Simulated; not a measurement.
# Counting the atoms in a cell of Ti₃AlN

Ti₃AlN (space group Pm3̄m, No. 221), with a = 4.085 Å. This is the relaxed structure, by PBEsol.

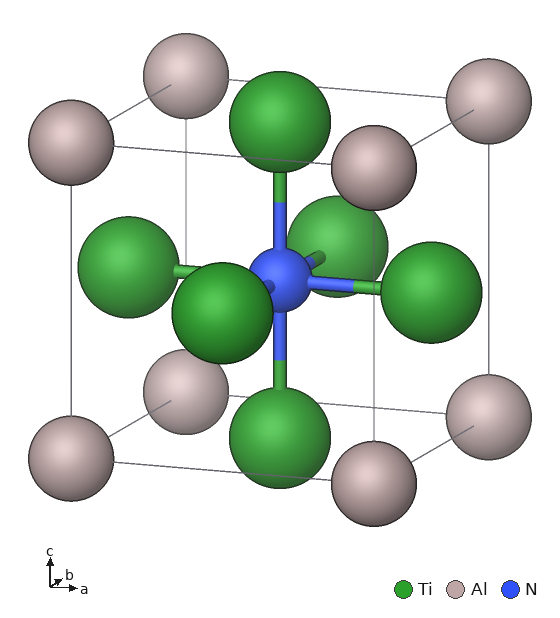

The picture shows more atoms than one cell owns: a corner is shared by eight cells, an edge by four and a face by two. That gives:

| element | place | drawn | share of each | atoms |
| --- | --- | --- | --- | --- |
| Ti | on a face | 6 | 1/2 | 3 |
| Al | at a corner | 8 | 1/8 | 1 |
| N | inside | 1 | 1 | 1 |

So the cell holds 3 Ti, 1 Al and 1 N, which is one formula unit of Ti₃AlN.

Its volume is 68.17 Å³ and the atoms in it weigh 184.59 u, so the density is 184.59 × 1.6605 / 68.17 = 4.50 g/cm³.

Whether Ti₃AlN takes this structure at room conditions isn't tested here.

The run (cell relaxation, PBEsol, Ti3AlN, 5 atoms, k-mesh 12×12×12, cutoff 420 eV) took 8.1 s on 4 threads of Arm Neoverse V1, shared host.
